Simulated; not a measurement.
# TiCd: energies, forces and stress near the listed structure

A set of self-consistent runs on TiCd under further strains and shifts, distortions that keep the symmetry, other functionals, to map its energy surface near the listed cell.

Computed with an electronic-structure code (DFT PBEsol, scalar-relativistic, plane waves, PAW, unless a step's input says otherwise).

1 further run of the same task is left out (set aside as unsound or not needed).

## 1. The structure to begin with

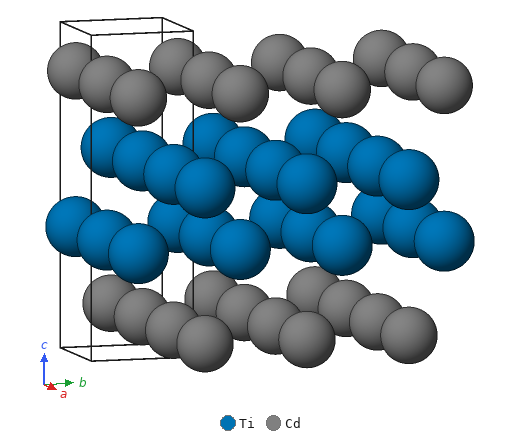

Start, viewed slightly off an axis; titanium blue, cadmium grey. 3×3×1 cells are drawn. Atoms on the faces are drawn again on the opposite ones.

Coordinates:

```xyz
4
Lattice="2.9040 0.0000 0.0000 0.0000 2.9040 0.0000 0.0000 0.0000 8.9540" Properties=species:S:1:pos:R:3 pbc="T T T"
Ti    0.0000    1.4520    5.4440
Ti    1.4520    0.0000    3.5100
Cd    0.0000    1.4520    1.1640
Cd    1.4520    0.0000    7.7900
```

The structure comes from the Crystallography Open Database.

## 2. Functional and cell changed: r2SCAN

The change: strain xx, yy, zz, yz, xz, xy = +5.1, +5.1, +2.1, +0.0, +0.0, +0.0 %; atoms moved by 0.15 Å root mean square, at most 0.20 Å.

The input, input.yaml:

```yaml
crystal:
  lattice:
    - [3.05097144, 0.0, 0.0]
    - [0.0, 3.05097144, 0.0]
    - [0.0, 0.0, 9.13854194]
  atoms:
    - { symbol: Ti, position: [0.0, 0.5, 0.6017049091] }
    - { symbol: Ti, position: [0.5, 0.0, 0.3982950909] }
    - { symbol: Cd, position: [0.0, 0.5, 0.1528396637] }
    - { symbol: Cd, position: [0.5, 0.0, 0.8471603363] }
basis:
  ecutwfc: 500
kpoints:
  mp_grid: { grid: [14, 14, 6] }
hamiltonian:
  xc: r2scan
scf:
  occupations: { method: gaussian, width: 0.1 }
output:
  forces: true
  stress: true
  eigenvalues: true
  write_density: true
  write_potential: true
  elf: true
  volumetric_format: npy
```

Started as:

```bash
dft run input.yaml --threads 1 --pin off --max-ram 1331MiB --backend cpu --events-out ev --progress --plain --runs-dir out
```

Standard output:

```text
Warning: RAYON_NUM_THREADS=1 ignored (pool sized by the plan → 1); use --threads N
Engine: dft, x86_64-unknown-linux-gnu
Pseudopotentials: kind: paw
Pseudopotential: Ti, paw, valence charge 12, recommended cutoff 500 eV (meta_gga), Ti.paw
Pseudopotential: Cd, paw, valence charge 20, recommended cutoff 500 eV (meta_gga), Cd.paw
Functional definition: r2SCAN
  parameter k0 = 0.174
  parameter k1 = 0.065
  parameter a1 = 4.9479
  exchange = r2scan_x(k0 = k0, k1 = k1, a1 = a1)
  correlation = r2scan_c
Crystal: 4 atoms, lattice volume = 85.065 Å³
Basis set: ecut = 500 eV, 2185 PW (Γ), exchange–correlation on 96×96×288 points (64 copies of the dense FFT grid, shifted against one another)
Bands: 39, of which v1, the nominal top of the filled ones, is band 32 counted from 1 (31 counted from 0)
Symmetry: 16 space group operations
Space group: P4/nmm (ITA 129), of the structure as read, at distance tolerance 4.4e-5 Å
k-points: 144 of 1176
Non-local potential: Ti, projectors of the file, l = 0: 3, l = 1: 2, l = 2: 3, l = 3: 1
Non-local potential: Cd, projectors of the file, l = 0: 3, l = 1: 2, l = 2: 2, l = 3: 1
PAW form: soft (Blöchl's): semilocal exchange-correlation on the pseudo side does not see the compensation charge
PAW frozen core: Ti, regenerated for the run's functional (the file was generated under x = pbe(κ = 0.804, μ = 0.2195149727645171), c = pbe(β = 0.06672455060314922))
PAW frozen core: Cd, regenerated for the run's functional (the file was generated under x = pbe(κ = 0.804, μ = 0.2195149727645171), c = pbe(β = 0.06672455060314922))
PAW one-centre angular grid: Ti, 590 points (default); XC on 160 Gauss nodes
PAW one-centre angular grid: Cd, 590 points (default); XC on 160 Gauss nodes
Initial density: superposition of atomic densities (neutral atoms: chi_scale 0, normalization atom), corrected by the library's trained network
Initial wavefunctions: pseudopotential atomic-orbital guess
Functional: x = r2scan, c = r2scan; τ floored in thin density (d = 2e-4 eV/Å³)
SCF iter   1: F=—  HF=-21545.039169 eV  |F-HF|=—  |Δ(HF+E_count)|=         —  Δρ=1.54e-2  dr2=6.08e-1  dr2_τ=2.69e-2  ethr=1.77e-3  ⟨swp⟩=4.9  Hψ=17683  notcnv=0
preconditioner: auto → Kerker (q_TF=auto, 2.602 Å⁻¹)  [metal: Δε(μ)=0.021 eV  Ē_g=8.358 eV  σ=0.100 eV  W_gap=0.12  n_scr=26 (ndim 8)  ℏωp=22.8 eV  f_vac=0.000  D(μ)=2.50/eV (n_scr^D=18)]
SCF iter   2: F=—  HF=-21545.031081 eV  |F-HF|=—  |Δ(HF+E_count)|=   8.09e-3  Δρ=4.40e-3  dr2=7.11e-2  dr2_τ=3.13e-3  ethr=9.50e-4  ⟨swp⟩=2.2  Hψ=7722  notcnv=0  defer=244
SCF iter   3: F=—  HF=-21545.034696 eV  |F-HF|=—  |Δ(HF+E_count)|=   3.61e-3  Δρ=2.47e-3  dr2=2.32e-2  dr2_τ=4.11e-4  ethr=1.11e-4  ⟨swp⟩=1.2  Hψ=5429  notcnv=0  defer=244
SCF iter   4: F=—  HF=-21545.035300 eV  |F-HF|=—  |Δ(HF+E_count)|=   6.04e-4  Δρ=4.57e-4  dr2=3.61e-4  dr2_τ=1.34e-5  ethr=3.63e-5  ⟨swp⟩=2.0  Hψ=6854  notcnv=0  defer=244
SCF iter   5: F=—  HF=-21545.035405 eV  |F-HF|=—  |Δ(HF+E_count)|=   1.05e-4  Δρ=2.14e-4  dr2=2.88e-4  dr2_τ=1.75e-6  ethr=5.63e-7  ⟨swp⟩=2.0  Hψ=6242  notcnv=0  defer=244
SCF iter   6: F=—  HF=-21545.035399 eV  |F-HF|=—  |Δ(HF+E_count)|=   6.34e-6  Δρ=8.39e-5  dr2=1.07e-5  dr2_τ=2.96e-7  ethr=4.51e-7  ⟨swp⟩=2.0  Hψ=5982  notcnv=0  defer=244
SCF iter   7: F=—  HF=-21545.035402 eV  |F-HF|=—  |Δ(HF+E_count)|=   3.15e-6  Δρ=3.52e-5  dr2=1.60e-6  dr2_τ=6.15e-8  ethr=1.68e-8  ⟨swp⟩=2.0  Hψ=7815  notcnv=0  defer=244
SCF iter   8: F=—  HF=-21545.035402 eV  |F-HF|=—  |Δ(HF+E_count)|=   1.92e-7  Δρ=1.28e-5  dr2=6.85e-7  dr2_τ=3.36e-9  ethr=2.50e-9  ⟨swp⟩=2.0  Hψ=7691  notcnv=0  defer=244
SCF iter   9: F=-21545.035402 eV  HF=-21545.035402 eV  |F-HF|=3.70e-8  |Δ(HF+E_count)|=   5.47e-8  Δρ=5.54e-6  dr2=6.93e-8  dr2_τ=9.10e-10  ethr=1.56e-10  ⟨swp⟩=10.5  Hψ=33544  notcnv=0
SCF 1 converged in 9 iterations: F = -21545.035402 eV  dr2 = 6.93e-8
SCF converged after 9 iterations
Free energy (F): -21545.035402 eV
Harris-Foulkes:  -21545.035402 eV  (|F-HF|=3.70e-8)
Internal energy: -21545.020378 eV  (E = F + TS)
E sigma→0 (E₀):  -21545.027890 eV
Entropy (-TS):   -0.015025 eV (-3.756 meV/atom)
Fermi energy:    12.591512 eV
--- Per-component energies (eV) ---
  E_band       = -1272.966793
  E_kinetic    = 1549.175597
  E_local      = -8131.403335  (includes V_loc(G=0)·N_el)
  E_nonlocal   = 80.213685
  E_hartree    = 3703.707146
  E_xc         = -521.166791
  E_vxc        = -756.662403  (∫ρ·V_xc dr)
  E_paw        = -10321.097077  (= ΣΔE_a)
  E_vpaw       = -1475.374415  (= ΣTr[D̂ρ^β])
  E_aug_tail   = 0.000204  (compensation charges beyond the density's cutoff)
  E_vtau       = 53.661495  (kinetic-family band-sum trace: ∫τ·v_τ [+ j·A + Jᵃ·Aᵃ] dr)
  E_ewald      = -7902.813351
  E_core_change = -1.636456  (= ΣΔE_core)
  E_smearing   = -0.015025  (= −TS)
  E_closure    = 0.000000  (closes the sum)
  Σ components = -21545.035402   (vs F -21545.035402, Δ=0.00e0)
--- Forces (eV/Å), atoms counted from 1 ---
  atom   1  Ti     0.00000000     0.00000000     0.07315825
  atom   2  Ti     0.00000000     0.00000000    -0.07315825
  atom   3  Cd     0.00000000     0.00000000    -0.34187048
  atom   4  Cd     0.00000000     0.00000000     0.34187048
  max |Σ_I F_I| component: 1.73e-18 eV/Å
--- Stress (GPa, compression-positive) ---
       -8.250373       0.000000       0.000000
        0.000000      -8.250373       0.000000
        0.000000       0.000000      -4.421851
  P = ⅓ Tr σ = -6.9742 GPa (-69.742 kbar)
--- Band table (eV; the first three rows and the last of 144) ---
  k-point 0: bands = ["-93.1318", "-93.1316", "-53.2522", "-53.2522", "-53.2512", "-53.2512", "-53.2473", "-53.2431", "-47.0475", "-46.9436", "-22.3253", "-22.1479", "-22.1479", "-22.0163", "-21.9749", "-21.9749", "2.7539", "2.8441", "3.0460", "3.2198", "3.6807", "3.6807", "3.8475", "3.8475", "3.9541", "3.9852", "4.7342", "6.5263", "7.7528", "10.7157", "10.9821", "12.5361", "12.8341", "13.4705", "13.4705", "14.5836", "14.9231", "15.0111", "15.0111"]
  k-point 1: bands = ["-93.1318", "-93.1316", "-53.2522", "-53.2522", "-53.2512", "-53.2512", "-53.2473", "-53.2431", "-47.0475", "-46.9436", "-22.3253", "-22.1479", "-22.1479", "-22.0164", "-21.9749", "-21.9749", "2.7540", "2.8439", "3.0466", "3.2194", "3.6806", "3.6806", "3.8476", "3.8476", "3.9541", "3.9852", "4.7842", "6.2739", "8.1000", "10.5950", "10.9822", "12.3760", "12.8340", "13.4719", "13.4719", "14.5836", "14.8601", "15.0074", "15.0074"]
  k-point 2: bands = ["-93.1317", "-93.1316", "-53.2522", "-53.2522", "-53.2512", "-53.2512", "-53.2473", "-53.2431", "-47.0475", "-46.9436", "-22.3252", "-22.1479", "-22.1479", "-22.0164", "-21.9749", "-21.9749", "2.7542", "2.8437", "3.0480", "3.2185", "3.6805", "3.6805", "3.8476", "3.8476", "3.9541", "3.9852", "4.9159", "5.8814", "8.7783", "10.1992", "10.9824", "12.1179", "12.8338", "13.4747", "13.4747", "14.5836", "14.7932", "15.0001", "15.0001"]
  k-point 143: bands = ["-93.1286", "-93.1286", "-53.2780", "-53.2780", "-53.2766", "-53.2766", "-53.2408", "-53.2408", "-46.9489", "-46.9489", "-22.4008", "-22.4008", "-22.1293", "-22.1293", "-22.1214", "-22.1214", "2.9346", "2.9346", "3.1356", "3.1356", "3.4681", "3.4681", "3.8100", "3.8100", "4.3113", "4.3113", "10.4033", "10.4033", "11.2957", "11.2957", "12.3723", "12.3723", "14.3996", "14.3996", "14.4708", "14.4708", "15.6409", "15.6409", "15.7997"]
```

Run time: 2.3 min. Hardware: 1 thread of an x86-64 CPU, shared host; peak memory 0.82 GiB.

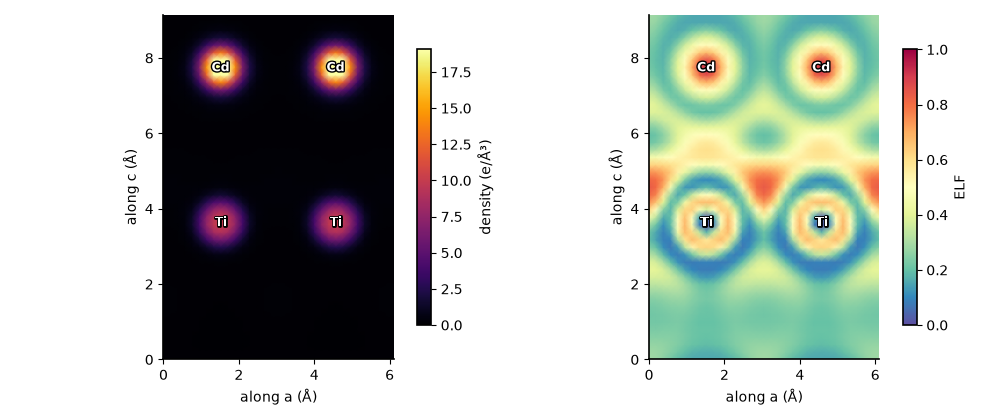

Density (left) and ELF (right) in a lattice plane of the grid's cell (edges 3.05 and 9.14 Å, at 0.000 of the third edge), which holds Ti and Cd. Only atoms in the plane are labelled; the density scale stops at 19.06 e/Å³. Both are smooth fields of the valence electrons: close to the nuclei they are not physical.

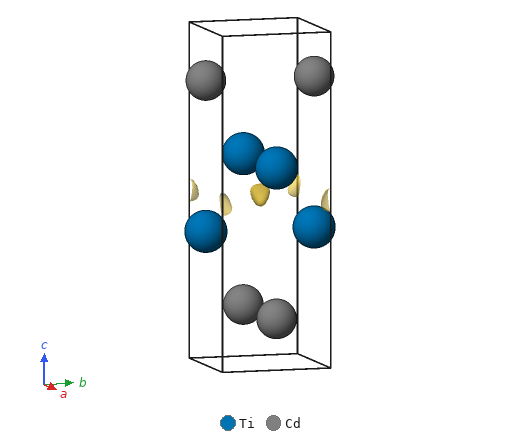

Surface of ELF = 0.78, drawn in one cell.

The highest ELF values outside the cores: 0.84 between the atoms, 1.8 Å from Ti.

[end of part 1 of 2]
